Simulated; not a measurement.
# Na2S: the band gap under zero-point and thermal motion

How does the gap of Na2S change when the atoms vibrate?

Program: an electronic-structure code. Level of theory: DFT PBEsol, scalar-relativistic, plane waves, PAW; PAW set soft_1. Results are calculated unless marked as measured.

The database entry behind the starting cell differs from later determinations by our own check (about 0.15 % long), so it need not match the best structure at ambient conditions.

### Step 1. Set-up

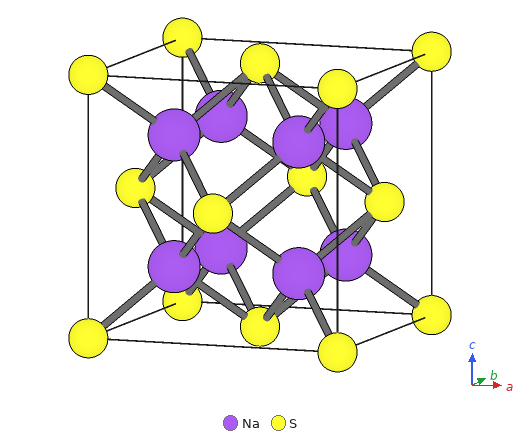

The cell as given, slightly off an axis (sodium purple, sulfur yellow). This picture shows the conventional cell, with its axes. Some periodic images of atoms are drawn too.

### Step 2. The cell as tabulated

The cell keeps its given size, so that the results do not carry the functional's error in volume. Symmetry or small forces leave the ions in place.

Contents of input.yaml:

```yaml
crystal:
  lattice:
    - [0.0, 3.2735, 3.2735]
    - [3.2735, 0.0, 3.2735]
    - [3.2735, 3.2735, 0.0]
  atoms:
    - { symbol: Na, position: [0.25, 0.25, 0.25] }
    - { symbol: Na, position: [0.75, 0.75, 0.75] }
    - { symbol: S, position: [0.0, 0.0, 0.0] }
kpoints:
  mp_grid: { grid: [8, 8, 8] }
hamiltonian:
  xc: pbesol
  pseudopotentials: { kind: paw, paw: { folder: soft_1 }, xc_functional: pbe }
scf:
  occupations: { method: gaussian, width: 0.02 }
output:
  forces: true
  stress: true
  eigenvalues: true
  populations: true
  write_density: true
  write_potential: true
  elf: true
  volumetric_format: npy
```

The run is started by

```
dft run input.yaml --threads 4 --pin off --max-ram 10240MiB --backend cpu --events-out ev --progress --plain --runs-dir out
```

Numbers of over 12 decimals in the logs are rounded to 6 here.

Log:

```text
Engine: dft, aarch64-unknown-linux-gnu
Pseudopotentials: kind: paw
Pseudopotential: Na, paw, valence charge 9, recommended cutoff 420 eV (normal), soft_1/Na.paw
Pseudopotential: S, paw, valence charge 6, recommended cutoff 420 eV (normal), soft_1/S.paw
Functional definition: PBEsol
  exchange = pbesol_x
  correlation = pbesol_c
Crystal: 3 atoms, lattice volume = 70.156 Å³
Basis set: ecut = 420 eV, 1363 PW (Γ), exchange–correlation on 64×64×64 points (8 copies of the dense FFT grid, shifted against one another)
Bands: 16, of which v1, the nominal top of the filled ones, is band 12 counted from 1 (11 counted from 0)
Symmetry: 48 space group operations
Space group: Fm-3m (ITA 225), of the structure as read, at distance tolerance 4.1e-5 Å
k-points: 29 of 512
Non-local potential: Na, projectors of the file, l = 0: 3, l = 1: 2, l = 2: 1
Non-local potential: S, projectors of the file, l = 0: 2, l = 1: 2, l = 2: 1
PAW form: soft (Blöchl's): semilocal exchange-correlation on the pseudo side does not see the compensation charge
PAW frozen core: Na, regenerated for the run's functional, and the local potential with it (the file was generated under x = pbe(κ = 0.804, μ = 0.219515), c = pbe(β = 0.066725))
PAW frozen core: S, regenerated for the run's functional, and the local potential with it (the file was generated under x = pbe(κ = 0.804, μ = 0.219515), c = pbe(β = 0.066725))
PAW one-centre angular grid: Na, 110 points (default); XC on 64 Gauss nodes
PAW one-centre angular grid: S, 110 points (default); XC on 64 Gauss nodes
Initial density: superposition of atomic densities (chi_scale 0.1, normalization cell, long waves kept (reshape's long-wave potential 0.00 eV rms))
Initial wavefunctions: pseudopotential atomic-orbital guess
Functional: x = pbesol(κ = 0.804, μ = 0.123457), c = pbesol(β = 0.046)
SCF iter   1: F=—  HF=-3840.094629 eV  |F-HF|=—  |Δ(HF+E_count)|=         —  Δρ=3.78e-2  dr2=7.16e-1  ethr=3.10e-3  ⟨swp⟩=6.0  Hψ=2617  notcnv=0
preconditioner: auto → none  [insulator: Δε(μ)=2.185 eV  Ē_g=9.333 eV  σ=0.020 eV  W_gap=1.00  n_scr=14 (ndim 8)  ℏωp=12.5 eV  f_vac=0.000  D(μ)=0.00/eV (n_scr^D=0)  ε∞_Penn≈2.8]
SCF iter   2: F=—  HF=-3839.839615 eV  |F-HF|=—  |Δ(HF+E_count)|=   2.55e-1  Δρ=9.12e-3  dr2=7.80e-2  ethr=2.98e-3  ⟨swp⟩=2.0  Hψ=1102  notcnv=0
SCF iter   3: F=—  HF=-3839.842036 eV  |F-HF|=—  |Δ(HF+E_count)|=   2.42e-3  Δρ=3.53e-3  dr2=8.68e-3  ethr=3.25e-4  ⟨swp⟩=2.0  Hψ=640  notcnv=0
SCF iter   4: F=—  HF=-3839.844087 eV  |F-HF|=—  |Δ(HF+E_count)|=   2.05e-3  Δρ=1.09e-3  dr2=2.10e-3  ethr=3.61e-5  ⟨swp⟩=3.0  Hψ=777  notcnv=0
SCF iter   5: F=—  HF=-3839.843789 eV  |F-HF|=—  |Δ(HF+E_count)|=   2.98e-4  Δρ=1.38e-4  dr2=1.36e-5  ethr=8.76e-6  ⟨swp⟩=2.0  Hψ=696  notcnv=0
SCF iter   6: F=—  HF=-3839.843753 eV  |F-HF|=—  |Δ(HF+E_count)|=   3.58e-5  Δρ=4.22e-5  dr2=3.47e-6  ethr=5.67e-8  ⟨swp⟩=2.0  Hψ=581  notcnv=0
SCF iter   7: F=—  HF=-3839.843753 eV  |F-HF|=—  |Δ(HF+E_count)|=   4.23e-7  Δρ=8.11e-6  dr2=1.27e-7  ethr=1.45e-8  ⟨swp⟩=2.0  Hψ=563  notcnv=0
SCF iter   8: F=-3839.843753 eV  HF=-3839.843753 eV  |F-HF|=1.38e-10  |Δ(HF+E_count)|=   1.88e-8  Δρ=5.90e-7  dr2=4.89e-10  ethr=4.17e-10  ⟨swp⟩=10.1  Hψ=3030  notcnv=0
SCF 1 converged in 8 iterations: F = -3839.843753 eV  dr2 = 4.89e-10
  greatest PAW one-centre occupation: 0.999 electrons in one spin orbital (limit 2), on the Na atom at site 1 (counted from 0), in its partial waves of l = 0
SCF converged after 8 iterations
Free energy (F): -3839.843753 eV
Harris-Foulkes:  -3839.843753 eV  (|F-HF|=1.38e-10)
Internal energy: -3839.843753 eV  (E = F + TS)
E sigma→0 (E₀):  -3839.843753 eV
Fermi energy:    3.052674 eV
--- Per-component energies (eV) ---
  E_band       = -443.409953
  E_kinetic    = 332.929670
  E_local      = -3136.742203  (includes V_loc(G=0)·N_el)
  E_nonlocal   = 592.006080
  E_hartree    = 1075.577046
  E_xc         = -161.704695
  E_vxc        = -177.925933  (∫ρ·V_xc dr)
  E_paw        = -1159.128275  (= ΣΔE_a)
  E_vpaw       = -204.831967  (= ΣTr[D̂ρ^β])
  E_aug_tail   = 0.000048  (compensation charges beyond the density's cutoff)
  E_ewald      = -1382.952759
  E_core_change = 0.171337  (= ΣΔE_core)
  E_smearing   = -0.000000  (= −TS)
  E_closure    = -0.000000  (closes the sum)
  Σ components = -3839.843753   (vs F -3839.843753, Δ=0.00e0)
--- Forces (eV/Å), atoms counted from 1 ---
  atom   1  Na     0.00000000     0.00000000    -0.00000000
  atom   2  Na     0.00000000     0.00000000     0.00000000
  atom   3  S     -0.00000000     0.00000000    -0.00000000
  max |Σ_I F_I| component: 2.08e-17 eV/Å
--- Stress (GPa, compression-positive) ---
       -0.588295       0.000000      -0.000000
        0.000000      -0.588295      -0.000000
       -0.000000      -0.000000      -0.588295
  P = ⅓ Tr σ = -0.5883 GPa (-5.883 kbar)
--- Band table (eV; the first three rows and the last of 29) ---
  k-point 0: bands = [... 8 lower, -8.2482, 1.8719, 1.8719, 1.8719, 4.2332, 9.5049, 9.5049, 9.5049]
  k-point 1: bands = [... 8 lower, -8.2137, 1.4882, 1.8512, 1.8512, 4.7197, 9.2853, 9.5981, 9.5981]
  k-point 2: bands = [... 8 lower, -8.1284, 0.8491, 1.8027, 1.8027, 5.6018, 8.8183, 9.4193, 9.4193]
  k-point 28: bands = [... 8 lower, -7.9249, 0.8416, 0.8416, 1.2759, 6.5403, 9.0192, 9.0192, 9.0316]
--- Löwdin populations: 3 sites ---
  site symbol       q [e]
     0     Na      8.3835
     1     Na      8.3835
     2      S      7.1446
  spilling = 0.003684 (of n_electrons = 24.000000)
```

It took 0.89 s on 4 threads of Arm Neoverse V1, shared host; peak memory 0.33 GiB; 2.9 s of CPU time.

Numbers from this step:

```yaml
free_energy: -3839.8438 eV
pressure: -0.5883 GPa
energy_per_atom: -1279.9479 eV
volume_per_atom: 23.39 Å³/atom
vbm_k: 0, 0, 0
cbm_k: 0, 0, 0
gap_on_the_ground_state_mesh: 2.361 eV
direct_gap_on_the_ground_state_mesh: 2.361 eV
```

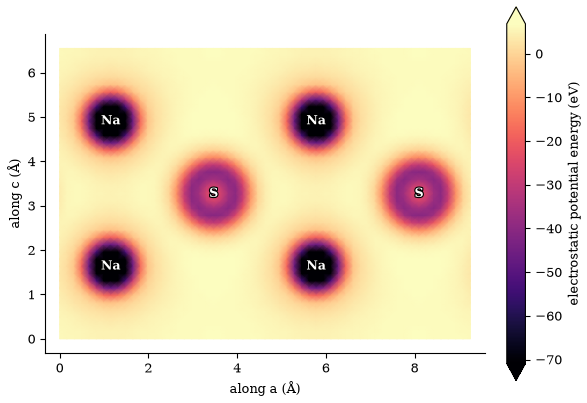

Electrostatic potential energy in the ac plane of a cell with a along [110], b along [-110] and c along [001] of the cube at fractional y = 0.000, with atoms of Na and S within 0.2 Å of it. With pseudopotentials it is smooth inside the atoms' cores, unlike the true potential. The map starts off the cell's origin, so that atoms lie inside it.

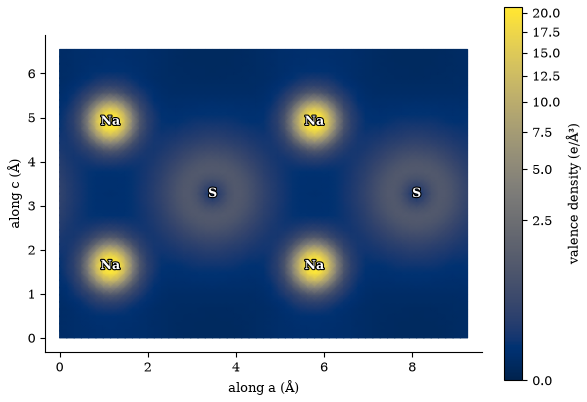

Valence density in the ac plane of a cell with a along [110], b along [-110] and c along [001] of the cube at fractional y = 0.000, with atoms of Na and S within 0.2 Å of it. It is the smooth field of the valence electrons, not physical close to the nuclei. The map starts off the cell's origin, so that atoms lie inside it. The colour scale is stretched toward low values.

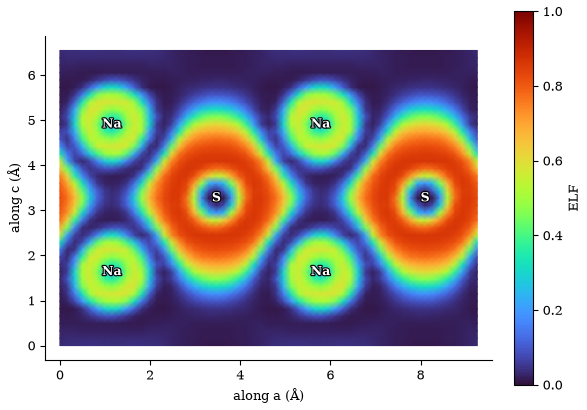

ELF in the ac plane of a cell with a along [110], b along [-110] and c along [001] of the cube at fractional y = 0.000, with atoms of Na and S within 0.2 Å of it. It is the smooth field of the valence electrons, not physical close to the nuclei. The map starts off the cell's origin, so that atoms lie inside it.

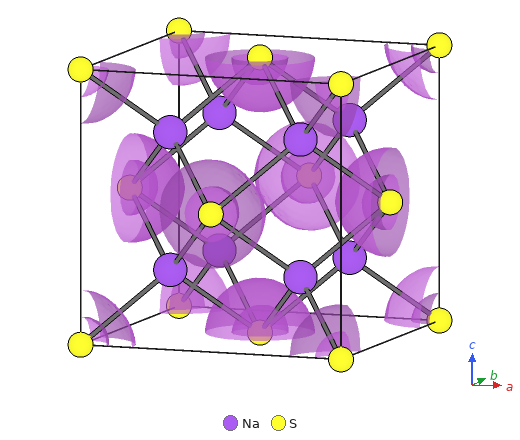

Surface of ELF = 0.78.

At this level the gap is 2.36 eV on the k-mesh of the self-consistent run, which can miss the band edges.

### Step 3. Curvature at the band edges

Central differences along 13 directions give the curvature at each extremum. Two step lengths are used, which the caption names.

input.yaml, the sections that differ from step 2:

```yaml
scf:
  occupations: { method: gaussian, width: 0.01 }
  n_extra_bands: 9
output:
  eigenvalues: true
  eigenstates:
    kpoints:
      - [0.0, 0.0, 0.0]
      - [0.0, 0.00416795, 0.00416795]
      - [0.00416795, 0.0, 0.00416795]
      - [0.00416795, 0.00416795, 0.0]
      - [0.002947185, 0.002947185, 0.005894371]
      - [-0.002947185, 0.002947185, 0.0]
      - [0.002947185, 0.005894371, 0.002947185]
      - [-0.002947185, 0.0, 0.002947185]
      [... 98 more points cut here ...]
checkpoint:
  read: start.run
  write: ck
  compress: false
  write_wavefunctions: false
  write_every: 100000
# crystal, kpoints, hamiltonian: as in step 2
```

Log:

```text
Warning: checkpoint.read: basis.xc_grid differs: saved 2, current 1 (points along each axis for each point of the dense box; where the key is left out runs that use forces, runs that use the stress, dielectric runs by a finite field, finite-displacement phonons, runs of phonons.displacement_patterns under a GGA or a meta-GGA, phonons by method: dfpt, dielectric runs by the response, runs on support functions, runs on [...]
[...]
Crystal: 3 atoms, lattice volume = 70.156 Å³
Basis set: ecut = 420 eV, 1363 PW (Γ)
Bands: 21, of which v1, the nominal top of the filled ones, is band 12 counted from 1 (11 counted from 0)
Symmetry: 48 space group operations
[...]
k-points: 29 of 512
[...]
iter 1 solved again at ethr=6.45e-7 eV; its pass at ethr=3.10e-3 eV (dr2=1.55e-4 eV) is discarded
SCF iter   1: F=—  HF=-3839.843800 eV  |F-HF|=—  |Δ(HF+E_count)|=         —  Δρ=2.13e-6  dr2=1.22e-9  ethr=6.45e-7  ⟨swp⟩=3.0  Hψ=4929  notcnv=0
eigensolver tolerance schedule: the retry pair's looser diagonalisation over-reported the residual by 127067.62 of it (diagonalisation noise at an unbounded share of the residual, at the tolerance the schedule requests for it); recorded, not acted on — ethr = c·dr2/N_el stays at c = 1.0e-1
[...]
SCF iter   2: F=—  HF=-3839.843800 eV  |F-HF|=—  |Δ(HF+E_count)|=   9.30e-8  Δρ=1.78e-6  dr2=2.21e-9  ethr=5.08e-12  ⟨swp⟩=6.0  Hψ=2306  notcnv=0
SCF iter   3: F=-3839.843800 eV  HF=-3839.843800 eV  |F-HF|=1.97e-10  |Δ(HF+E_count)|=  2.96e-10  Δρ=8.98e-7  dr2=2.89e-10  ethr=5.08e-12  ⟨swp⟩=1.0  Hψ=1441  notcnv=0
SCF 1 converged in 3 iterations: F = -3839.843800 eV  dr2 = 2.89e-10
[...]
NSCF: frozen V_eff on 106 k-points
SCF converged after 3 iterations
Free energy (F): -3839.843800 eV
[...]
Internal energy: -3839.843800 eV  (E = F + TS)
E sigma→0 (E₀):  -3839.843800 eV
Fermi energy:    3.052592 eV
[...]
--- Band table (eV; the first three rows and the last of 29) ---
  k-point 0: bands = [... 8 lower, -8.2482, 1.8719, 1.8719, 1.8719, 4.2333, 9.5049, 9.5049, 9.5049, ... 5 higher]
  k-point 1: bands = [... 8 lower, -8.2137, 1.4881, 1.8511, 1.8511, 4.7198, 9.2853, 9.5981, 9.5981, ... 5 higher]
  k-point 2: bands = [... 8 lower, -8.1285, 0.8490, 1.8026, 1.8026, 5.6018, 8.8183, 9.4193, 9.4193, ... 5 higher]
  k-point 28: bands = [... 8 lower, -7.9250, 0.8416, 0.8416, 1.2758, 6.5403, 9.0192, 9.0192, 9.0316, ... 5 higher]
```

Run time: 1.9 s. Hardware: 4 threads; peak memory 0.32 GiB.

Numbers from this step:

* gap: 2.361 eV
* least direct gap at the extrema: 2.361 eV

Principal masses from central differences at 0.008 and 0.03 1/Å; none where several bands meet, where no mass tensor could be fitted or where the gap at the point is too small for a parabola. Band extrema:

```tsv
band	point	k1	k2	k3	valleys in the zone	degeneracy	E - E_VBM (eV)	direct gap there (eV)	m1 (m_e)	m2 (m_e)	m3 (m_e)	DOS mass of one valley (m_e)	conductivity mass (m_e)	non-parabolicity (1/eV)
conduction	Γ	0	0	0	1	1	2.361	2.361	0.279	0.279	0.279	0.279	0.279	-
valence	Γ	0	0	0	1	3	0	2.361	-	-	-	-	-	-
```

Cartesian directions of the cell. Directional masses, by row:

```tsv
band	point	branch from the edge	offset from the edge (eV)	m along 100 (m_e)	m along 010 (m_e)	m along 001 (m_e)	m along 110 (m_e)	m along 101 (m_e)	m along 011 (m_e)	m along 111 (m_e)
conduction	Γ	1	0	0.278	0.278	0.278	0.279	0.279	0.279	0.279
valence	Γ	1	0	2.7	2.7	2.7	56.8	56.8	56.8	7.42
valence	Γ	2	0	2.7	2.7	2.7	2.7	2.7	2.7	7.42
valence	Γ	3	0	0.407	0.407	0.407	0.355	0.355	0.355	0.341
```

Band alignment, in eV, zero at the valence-band maximum:

```tsv
	energy (eV)
conduction Γ	2.36
valence Γ	0.00
valence Γ	0.00
valence Γ	0.00
```

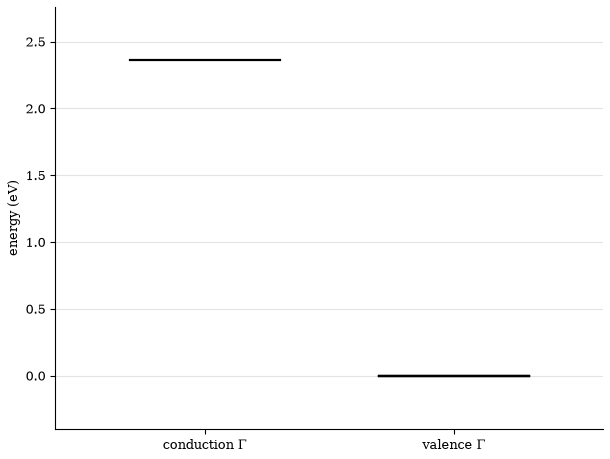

Band alignment.

The refined gap is 2.361 eV, within a few meV of the value on the ground-state mesh. The valence top is threefold here, which spin–orbit coupling would split.

(Continued in part 2 of 5.)

[Launcher and loader lines and one remark on files are left out of these logs.]

[Logs are printed without paths, hosts, clocks, repeated set-up lines and the standing remarks that a program may print on its own settings, such as how far it seeks lower states.]

[Hosts, paths, dates, database ids (printed as entryN), source tags and the programs' standing remarks are cut or masked in the printed files.]
